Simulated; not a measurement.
# Mg2Si (Fm-3m): how G0W0 depends on its starting point

Aim: G0W0 for Mg2Si (Fm-3m) on several starting functionals, at one mesh, band count and screening cutoff.

Calculated with an electronic-structure code; G0W0 on several functionals, plane waves, PAW.

In doubt: masses and optical values from hybrid runs of this build are listed as unsure (step 4), which bears on the screening that GW takes from such a start.

### 1. The structure

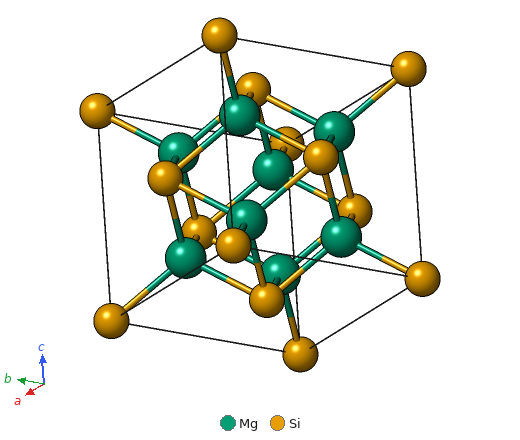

The starting structure, seen from a free direction (magnesium teal, silicon orange). This picture shows the conventional cell, with its axes. Some periodic images of atoms are drawn too.

The cell and positions come from the Crystallography Open Database and are kept as given unless a step says otherwise.

### 2. G0W0 on LDA

Now the one-shot GW correction: screening in the RPA, then the self-energy of the levels asked for. This step takes PAW set soft_1 files.

This step: G0W0 on LDA, plane waves, PAW; PAW set soft_1.

input.yaml

```yaml
crystal:
  lattice:
    - [0.0, 3.175, 3.175]
    - [3.175, 0.0, 3.175]
    - [3.175, 3.175, 0.0]
  atoms:
    - { symbol: Mg, position: [0.25, 0.25, 0.25] }
    - { symbol: Mg, position: [0.75, 0.75, 0.75] }
    - { symbol: Si, position: [0.0, 0.0, 0.0] }
kpoints:
  mp_grid: { grid: [4, 4, 4] }
hamiltonian:
  xc: lda
  pseudopotentials: { kind: paw, paw: { folder: soft_1 }, xc_functional: pbe }
scf:
  occupations: { method: fixed }
gw:
  n_empty_bands: 191
  ecut_chi: 120
  qp_bands: [v2, c2]
  qp_kpoints: band_edges
  screening: { model: contour_deformation }
```

On the command line:

```bash
dft run input.yaml --threads 3 --pin off --max-ram 92160MiB --backend cuda --events-out ev --progress --plain --runs-dir out --devices 1 --max-vram 13GiB
```

Numbers of over 12 decimals in the logs are rounded to 6 here.

The program printed:

```text
GPUs: using 1 of 1 available (devices: 1).
Engine: dft, x86_64-unknown-linux-gnu
Pseudopotentials: kind: paw
Pseudopotential: Mg, paw, valence charge 10, recommended cutoff 420 eV (normal), soft_1/Mg.paw
Pseudopotential: Si, paw, valence charge 4, recommended cutoff 420 eV (normal), soft_1/Si.paw
Functional definition: SPW92
  exchange = slater_x
  correlation = pw_c
device memory: the entry about to start is reckoned to put 0.9 GiB on a device that reports 42.8 GiB free (of which the cap on the GPU budget leaves the run 13.0 GiB)
GPU FFT provider: cuFFT
GPU libraries: cuBLAS 13.8.2, cuFFT 12.4.0, cuSOLVER 12.3.4
Crystal: 3 atoms, lattice volume = 64.012 Å³
Basis set: ecut = 420 eV, 1243 PW (Γ)
Bands: 16, of which v1, the nominal top of the filled ones, is band 12 counted from 1 (11 counted from 0)
Symmetry: 48 space group operations
Space group: Fm-3m (ITA 225), of the structure as read, at distance tolerance 4.0e-5 Å
k-points: 8 of 64
Non-local potential: Mg, projectors of the file, l = 0: 3, l = 1: 2, l = 2: 1
Non-local potential: Si, projectors of the file, l = 0: 2, l = 1: 2, l = 2: 1
PAW form: soft (Blöchl's): semilocal exchange-correlation on the pseudo side does not see the compensation charge
PAW frozen core: Mg, regenerated for the run's functional, and the local potential with it (the file was generated under x = pbe(κ = 0.804, μ = 0.219515), c = pbe(β = 0.066725))
PAW frozen core: Si, regenerated for the run's functional, and the local potential with it (the file was generated under x = pbe(κ = 0.804, μ = 0.219515), c = pbe(β = 0.066725))
PAW one-centre angular grid: Mg, 110 points (default); XC on 64 Gauss nodes
PAW one-centre angular grid: Si, 110 points (default); XC on 64 Gauss nodes
Initial density: superposition of atomic densities (chi_scale 0.1, normalization cell, long waves kept (reshape's long-wave potential 0.00 eV rms))
Initial wavefunctions: pseudopotential atomic-orbital guess
GPU buffer pool allocated for 32768 grid points (all kernels)
GPU transforms: local potential and band sums: pruned to the plane-wave sphere, on 30×30×30
Functional: x = slater, c = lda
SCF iter   1: F=—  HF=-4412.601187 eV  |F-HF|=—  |Δ(HF+E_count)|=         —  Δρ=3.00e-2  dr2=1.32e0  ethr=3.10e-3  ⟨swp⟩=4.4  Hψ=598  notcnv=0  defer=9
preconditioner: auto → none  [insulator: Δε(μ)=0.794 eV  Ē_g=7.223 eV  n_scr=14 (ndim 8)  ℏωp=13.1 eV  f_vac=0.000  ε∞_Penn≈4.3]
SCF iter   2: F=—  HF=-4412.194458 eV  |F-HF|=—  |Δ(HF+E_count)|=   4.07e-1  Δρ=1.04e-2  dr2=6.43e-2  ethr=3.10e-3  ⟨swp⟩=3.0  Hψ=263  notcnv=0  defer=9
SCF iter   3: F=—  HF=-4412.185476 eV  |F-HF|=—  |Δ(HF+E_count)|=   8.98e-3  Δρ=4.67e-3  dr2=1.32e-2  ethr=2.68e-4  ⟨swp⟩=2.0  Hψ=172  notcnv=0  defer=11
SCF iter   4: F=—  HF=-4412.184447 eV  |F-HF|=—  |Δ(HF+E_count)|=   1.03e-3  Δρ=1.35e-4  dr2=7.75e-6  ethr=5.49e-5  ⟨swp⟩=2.0  Hψ=149  notcnv=0  defer=11
SCF iter   5: F=—  HF=-4412.184451 eV  |F-HF|=—  |Δ(HF+E_count)|=   4.37e-6  Δρ=2.57e-5  dr2=4.89e-7  ethr=3.23e-8  ⟨swp⟩=2.9  Hψ=214  notcnv=0  defer=6
SCF iter   6: F=-4412.184451 eV  HF=-4412.184451 eV  |F-HF|=7.16e-9  |Δ(HF+E_count)|=   8.18e-8  Δρ=3.99e-6  dr2=9.56e-9  ethr=4.17e-10  ⟨swp⟩=6.0  Hψ=536  notcnv=0
SCF 1 converged in 6 iterations: F = -4412.184451 eV  dr2 = 9.56e-9
  greatest PAW one-centre occupation: 1.000 electrons in one spin orbital (limit 2), on the Mg atom at site 1 (counted from 0), in its partial waves of l = 0
device memory: the entry about to start is reckoned to put 1.3 GiB on a device that reports 42.8 GiB free (of which the cap on the GPU budget leaves the run 13.0 GiB)
NSCF: frozen V_eff on 8 k-points
the band table was solved once the SCF had ended and its energy, with any forces and stress, was formed, with the checks that follow a solve (705 applications of the Hamiltonian). They found nothing against the state; the energy, forces and stress were not computed again (output.eigenvalues in the input reference)
device memory: the entry about to start is reckoned to put 3.8 GiB on a device that reports 42.3 GiB free (of which the cap on the GPU budget leaves the run 13.0 GiB)
NSCF: frozen V_eff on 8 k-points
G₀W₀ screening: q 1/8
[... further progress lines ...]
device memory: the entry about to start is reckoned to put 0.3 GiB on a device that reports 42.9 GiB free (of which the cap on the GPU budget leaves the run 13.0 GiB)
NSCF: frozen V_eff on 1 k-points
SCF converged after 6 iterations
Free energy (F): -4412.184451 eV
Harris-Foulkes:  -4412.184451 eV  (|F-HF|=7.16e-9)
Internal energy: -4412.184451 eV  (E = F + TS)
E sigma→0 (E₀):  -4412.184451 eV
Fermi energy:    5.737806 eV
--- Per-component energies (eV) ---
  E_band       = -706.959462
  E_kinetic    = 180.725035
  E_local      = -3583.552444  (includes V_loc(G=0)·N_el)
  E_nonlocal   = 415.079665
  E_hartree    = 1243.865589
  E_xc         = -108.227625
  E_vxc        = -115.905693  (∫ρ·V_xc dr)
  E_paw        = -1044.997352  (= ΣΔE_a)
  E_vpaw       = -91.034032  (= ΣTr[D̂ρ^β])
  E_aug_tail   = -0.000221  (compensation charges beyond the density's cutoff)
  E_ewald      = -1515.462388
  E_core_change = 0.385290  (= ΣΔE_core)
  E_smearing   = -0.000000  (= −TS)
  E_closure    = 0.000000  (closes the sum)
  Σ components = -4412.184451   (vs F -4412.184451, Δ=0.00e0)
--- Band table (eV; the first three rows and the last of 8) ---
  k-point 0: bands = [... 8 lower, -3.4001, 5.7378, 5.7378, 5.7378, 7.4566, 8.2039, 8.2039, 8.2039]
  k-point 1: bands = [... 8 lower, -2.8554, 2.9060, 5.2968, 5.2968, 7.2488, 8.6650, 8.6650, 10.4552]
  k-point 2: bands = [... 8 lower, -1.9543, 0.9214, 5.0246, 5.0246, 6.8427, 8.2052, 8.2052, 10.6005]
  k-point 7: bands = [... 8 lower, -1.3373, 2.0791, 2.0791, 3.0427, 8.3546, 9.1852, 9.1852, 9.5300]
--- G₀W₀: contour deformation, 9 samples at zero and on the imaginary axis and 1 off it, 64 q-points, 191 empty bands' worth ---
  eigenvalues of the whole cell's RPA ε∞ on this k-mesh (on a slab, of 1 + 4πα/V) = 31.7097, 31.7097, 31.7097; static W/v taken at q = 0 is 0.031536
  bands read: the sum over 203 bands ends inside a degenerate multiplet in 2 slots, whose members it reads at an even weight; the widest, k=0: bands 203 to 205 (counted from 1) at 1/3 each
  gw.qp_kpoints: band_edges: 6 of 8 stored k-points solved, in 1 pass; an edge of the gap read off the rows below is read off those points alone
    valence top: of the k-points left out ik 5 came nearest to being solved in a further pass, in band 12 (counted from 1, as in the quasiparticle table): it holds the edge there only if its correction is more favourable than any solved in that band by at least 0.820 eV; those differ by 0.040 eV
    conduction bottom: of the k-points left out ik 5 came nearest to being solved in a further pass, in band 13 (counted from 1, as in the quasiparticle table): it holds the edge there only if its correction is more favourable than any solved in that band by at least 1.572 eV; those differ by 0.213 eV
    ik  band        ε_KS         Σx   Σc(E_QP)       V_xc       Z   E_QP_lin       E_QP  E_QP is
     0    11      5.7378   -12.5956     0.7374   -11.5244  0.7395     5.4033     5.4041  root
     0    12      5.7378   -12.5956     0.7374   -11.5244  0.7395     5.4033     5.4041  root
     0    13      7.4566    -7.1341    -4.2098   -11.5721  0.7495     7.6860     7.6849  root
     0    14      8.2039    -5.8757    -4.0809   -10.1113  0.7423     8.3589     8.3586  root
     1    11      5.2968   -12.6067     0.8798   -11.3932  0.7378     4.9617     4.9631  root
     1    12      5.2968   -12.6067     0.8798   -11.3932  0.7378     4.9617     4.9631  root
     1    13      7.2488    -6.7248    -4.0337   -10.9785  0.7492     7.4695     7.4687  root
     1    14      8.6650    -5.4619    -4.2685    -9.8604  0.7408     8.7953     8.7951  root
     2    11      5.0246   -12.8062     1.0497   -11.4086  0.7346     4.6751     4.6767  root
     2    12      5.0246   -12.8062     1.0497   -11.4086  0.7346     4.6751     4.6767  root
     2    13      6.8427    -6.9931    -3.9275   -11.1554  0.7523     7.0783     7.0774  root
     2    14      8.2052    -5.0208    -4.1495    -9.2806  0.7473     8.3156     8.3154  root
     3    11      4.4634   -12.5731     1.2373   -10.9844  0.7284     4.1107     4.1120  root
     3    12      4.4634   -12.5731     1.2373   -10.9844  0.7284     4.1107     4.1120  root
     3    13      6.8143    -6.2436    -3.8132   -10.2469  0.7525     7.0049     7.0045  root
     3    14      7.4352    -4.6557    -3.9939    -8.6967  0.7510     7.4824     7.4823  root
     4    11      3.1020   -12.6528     1.6903   -10.6542  0.7118     2.7921     2.7937  root
     4    12      4.2536   -12.7120     1.3583   -10.9947  0.7262     3.8923     3.8945  root
     4    13      6.6222    -5.4046    -3.7692    -9.2818  0.7572     6.7303     6.7301  root
     4    14      8.8016    -5.6277    -4.3578   -10.0880  0.7399     8.9044     8.9041  root
     6    11      3.7701   -12.8751     1.6301   -10.8715  0.7195     3.3939     3.3966  root
     6    12      3.7701   -12.8751     1.6301   -10.8715  0.7195     3.3939     3.3966  root
     6    13      5.8546    -4.8017    -3.5188    -8.3426  0.7622     5.8769     5.8769  root
     6    14      5.9977    -6.4067    -3.5924   -10.1880  0.7561     6.1869     6.1865  root
```

Wall time 12 s (1 × NVIDIA H100 80GB HBM3 (shared by 6 runs) with 3 threads of AMD EPYC 7R13 (Zen 3), shared host); peak memory 1.1 GiB.

The column dr2 measures how far the density is from self-consistency, as an energy; F and HF (Harris–Foulkes) agree once it is small.

Numbers from this step:

- bands summed: 203
- RPA ε∞ on this mesh (eigenvalues): 31.71, 31.71, 31.71
- plane waves in the screening matrix: 181
- q-points in the mesh: 64
- G0W0 gap on the mesh: 0.4728 eV
- k of the valence top: 0, 0, 0
- k of the conduction bottom: 0, -0.5, -0.5
- starting gap on the mesh: 0.1168 eV
- Z at the valence top: 0.7395
- Z at the conduction bottom: 0.7622
- least direct G0W0 gap on the computed points: 2.281 eV

The gap on the mesh goes from 0.12 eV to 0.47 eV, a correction of +0.36 eV. Between the two edge states, bare exchange in place of the xc potential would open the gap by 4.61 eV, and correlation takes back 4.26 eV.

### 3. G0W0 on PBE

The same correction from a different start measures what one shot leaves open.

This step: G0W0 on PBE, plane waves, PAW; PAW set soft_1.

input.yaml: that of step 2 with these lines changed.

```diff
@@ -12,4 +12,4 @@
 hamiltonian:
-  xc: lda
-  pseudopotentials: { kind: paw, paw: { folder: soft_1 }, xc_functional: pbe }
+  xc: pbe
+  pseudopotentials: { kind: paw, paw: { folder: soft_1 } }
 scf:
```

The program printed:

```text
GPUs: using 1 of 1 available (devices: 1).
[...]
GPU FFT provider: cuFFT
GPU libraries: cuBLAS 13.8.2, cuFFT 12.4.0, cuSOLVER 12.3.4
Crystal: 3 atoms, lattice volume = 64.012 Å³
Basis set: ecut = 420 eV, 1243 PW (Γ)
Bands: 16, of which v1, the nominal top of the filled ones, is band 12 counted from 1 (11 counted from 0)
[... 1 set-up line as in the run before ...]
[...]
k-points: 8 of 64
[...]
GPU buffer pool allocated for 32768 grid points (all kernels)
[...]
SCF iter   1: F=—  HF=-4484.056944 eV  |F-HF|=—  |Δ(HF+E_count)|=         —  Δρ=3.04e-2  dr2=1.28e0  ethr=3.10e-3  ⟨swp⟩=4.8  Hψ=598  notcnv=0  defer=9
[...]
SCF iter   6: F=-4483.732610 eV  HF=-4483.732610 eV  |F-HF|=3.00e-8  |Δ(HF+E_count)|=   1.61e-6  Δρ=5.39e-6  dr2=4.19e-8  ethr=4.17e-10  ⟨swp⟩=5.9  Hψ=553  notcnv=0
SCF 1 converged in 6 iterations: F = -4483.732610 eV  dr2 = 4.19e-8
[...]
NSCF: frozen V_eff on 8 k-points
[...]
G₀W₀ screening: q 1/8
[... further progress lines ...]
[...]
SCF converged after 6 iterations
Free energy (F): -4483.732610 eV
[...]
Internal energy: -4483.732610 eV  (E = F + TS)
E sigma→0 (E₀):  -4483.732610 eV
Fermi energy:    5.902949 eV
[...]
--- Band table (eV; the first three rows and the last of 8) ---
  k-point 0: bands = [... 8 lower, -3.2172, 5.9029, 5.9029, 5.9029, 7.7768, 8.4412, 8.4412, 8.4412]
  k-point 1: bands = [... 8 lower, -2.6729, 3.1041, 5.4687, 5.4687, 7.5435, 8.8918, 8.8918, 10.7283]
  k-point 2: bands = [... 8 lower, -1.7749, 1.1233, 5.1979, 5.1979, 7.1446, 8.4238, 8.4238, 10.8767]
  k-point 7: bands = [... 8 lower, -1.1608, 2.2850, 2.2850, 3.2297, 8.5549, 9.4445, 9.4445, 9.7782]
[...]
0    11      5.9029   -12.5918     0.8042   -11.3255  0.7412     5.4390     5.4410  root
     0    12      5.9029   -12.5918     0.8042   -11.3255  0.7412     5.4390     5.4410  root
     0    13      7.7768    -6.9792    -4.1558   -11.1579  0.7499     7.7998     7.7997  root
     0    14      8.4412    -5.8124    -4.0147    -9.8250  0.7439     8.4391     8.4391  root
     1    11      5.4687   -12.6045     0.9466   -11.1918  0.7388     5.0000     5.0026  root
     1    12      5.4687   -12.6045     0.9466   -11.1918  0.7388     5.0000     5.0026  root
     1    13      7.5435    -6.5995    -3.9730   -10.6018  0.7503     7.5728     7.5728  root
     1    14      8.8918    -5.3999    -4.1973    -9.5774  0.7421     8.8720     8.8720  root
[...]
6    11      3.9486   -12.8670     1.6933   -10.6662  0.7209     3.4360     3.4411  root
     6    12      3.9486   -12.8670     1.6933   -10.6662  0.7209     3.4360     3.4411  root
     6    13      6.0763    -4.7740    -3.4572    -8.0995  0.7639     5.9448     5.9446  root
     6    14      6.2799    -6.2914    -3.5392    -9.8326  0.7577     6.2820     6.2820  root
```

The job ended after 16 s (1 × NVIDIA H100 80GB HBM3 (shared by 6 runs) with 3 threads; peak memory 1.1 GiB; 13 s of CPU time).

Numbers from this step:

* bands summed: 203
* RPA ε∞ on this mesh (eigenvalues): 28.22, 28.22, 28.22
* plane waves in the screening matrix: 181
* q-points in the mesh: 64
* G0W0 gap on the mesh: 0.5037 eV
* k of the valence top: 0, 0, 0
* k of the conduction bottom: 0, -0.5, -0.5
* starting gap on the mesh: 0.1733 eV
* Z at the valence top: 0.7412
* Z at the conduction bottom: 0.7639
* least direct G0W0 gap on the computed points: 2.359 eV

Against the run with 4×4×4 mesh, 191 empty bands, screening to 120 eV, PAW set soft_1 files on LDA, the gap moves by +0.03 eV, while the start moved by +0.06 eV.

### 4. G0W0 on HSE06

This step: G0W0 on HSE06, plane waves, PAW; PAW set soft_1.

input.yaml: that of step 3 with these lines changed.

```diff
@@ -12,3 +12,3 @@
 hamiltonian:
-  xc: pbe
+  xc: hse06
   pseudopotentials: { kind: paw, paw: { folder: soft_1 } }
```

The program printed:

```text
GPUs: using 1 of 1 available (devices: 1).
[...]
davidson cushion auto → on  (no smearing: the cushion is to keep the highest requested band from converging to the state above it; pin scf.eigensolver.cushion to override)
[...]
GPU FFT provider: cuFFT
GPU libraries: cuBLAS 13.8.2, cuFFT 12.4.0, cuSOLVER 12.3.4
Crystal: 3 atoms, lattice volume = 64.012 Å³
Basis set: ecut = 420 eV, 1243 PW (Γ)
[...]
1    13      7.8809    -6.4153    -3.8600   -10.1456  0.7717     7.7513     7.7511  root
     1    14      9.2399    -5.2845    -4.0314    -9.1310  0.7633     9.0555     9.0550  root
[...]
6    11      3.4562   -12.8754     1.5697   -11.1255  0.7439     3.2755     3.2760  root
     6    12      3.4562   -12.8754     1.5697   -11.1255  0.7439     3.2755     3.2760  root
     6    13      6.1987    -4.6654    -3.3919    -7.8974  0.7848     6.0391     6.0388  root
     6    14      6.5057    -6.1238    -3.4708    -9.5081  0.7791     6.4193     6.4192  root
[key lines of the parts left out:]
Free energy (F): -4484.866282 eV
Fermi energy:    5.625892 eV
```

It took 21 s on 1 × NVIDIA H100 80GB HBM3 (shared by 6 runs) with 3 threads; peak memory 1.2 GiB.

Numbers from this step:

```
bands summed                                 : 203
RPA ε∞ on this mesh (eigenvalues)            : 18.11, 18.11, 18.11
plane waves in the screening matrix          : 181
G0W0 gap on the mesh                         : 0.6816 eV
k of the valence top                         : 0, 0, 0
k of the conduction bottom                   : 0, -0.5, -0.5
starting gap on the mesh                     : 0.5728 eV
least direct G0W0 gap on the computed points : 2.633 eV
```

Against the run with 4×4×4 mesh, 191 empty bands, screening to 120 eV, PAW set soft_1 files on PBE, the gap moves by +0.18 eV, while the start moved by +0.40 eV.

### 5. The starts together

All on the 4×4×4 mesh with 191 empty bands and screening to 120 eV. Times are wall times on 1 × NVIDIA H100 80GB HBM3 (shared by 6 runs) with 3 threads of AMD EPYC 7R13 (Zen 3), shared host, good to a factor of about two.

```tsv
start	starting gap (eV)	shift (eV)	G0W0 gap (eV)	RPA ε∞ (harmonic mean)	Z (valence, conduction)	time
LDA	0.12	+0.36	0.47	31.71	0.74, 0.76	12 s
PBE	0.17	+0.33	0.50	28.22	0.74, 0.76	16 s
HSE06	0.57	+0.11	0.68	18.11	0.76, 0.78	21 s
```

The parts of the quasiparticle energy at the two band edges (eV; QP = start + Σx + Σc − Vxc):

```tsv
run	edge	start	Σx	Σc	Vxc	Z	QP
LDA	valence top	5.74	-12.60	0.74	-11.52	0.74	5.40
LDA	conduction bottom	5.85	-4.80	-3.52	-8.34	0.76	5.88
PBE	valence top	5.90	-12.59	0.80	-11.33	0.74	5.44
PBE	conduction bottom	6.08	-4.77	-3.46	-8.10	0.76	5.94
HSE06	valence top	5.63	-12.62	0.79	-11.57	0.76	5.36
HSE06	conduction bottom	6.20	-4.67	-3.39	-7.90	0.78	6.04
```

For a hybrid start, Vxc holds its share of exact exchange.

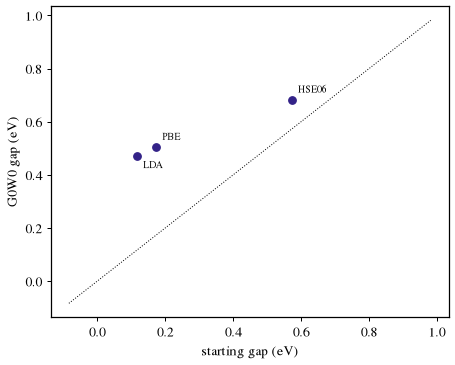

G0W0 gap against starting gap; on the dotted line the correction would vanish.

### 6. What came out

| Quantity | Value |
| --- | --- |
| G0W0@LDA | 0.47 eV (start 0.12 eV) |
| G0W0@PBE | 0.50 eV (start 0.17 eV) |
| G0W0@HSE06 | 0.68 eV (start 0.57 eV) |
| known limits | not at the basis limit; mesh may overstate the screening; coarse k mesh |

In words: The starting gaps span 0.46 eV and the G0W0 gaps 0.21 eV. Between LDA and HSE06, 0.21 eV of the 0.46 eV survives, 46 %. The smallest correction, +0.11 eV, is on HSE06, the start nearest to reproducing itself. Bands and cutoff are finite, so the gap is not at the basis limit. The miss can reach some tenths of an eV and take either sign; the mesh is an error of its own. The 4×4×4 mesh is coarse for this cell (its supercell is 18 Å along the shortest edge). The RPA ε∞ on it, from the LDA start, is 31.71; such meshes misread the long-range screening, most where the gap is narrow. For the LDA and PBE start: The RPA ε∞ on this mesh reaches over 25; with a narrow direct gap a coarse mesh can overstate it, and the correction is then too small.

[Paths, hosts, dates, memory and timing lines, banners, echoed tables and standing remarks are left out of the program output.]

[Logs are printed without paths, hosts, clocks, repeated set-up lines and the standing remarks that a program may print on its own settings, such as how far it seeks lower states.]

[Runs of the session that timed out or met a known fault of the program may be left out.]

[Cells called generated may have been cut or substituted from an entry of the Crystallography Open Database or the Materials Project.]

[Hosts, paths, dates, database ids (printed as entryN), source tags and the programs' standing remarks are cut or masked in the printed files.]
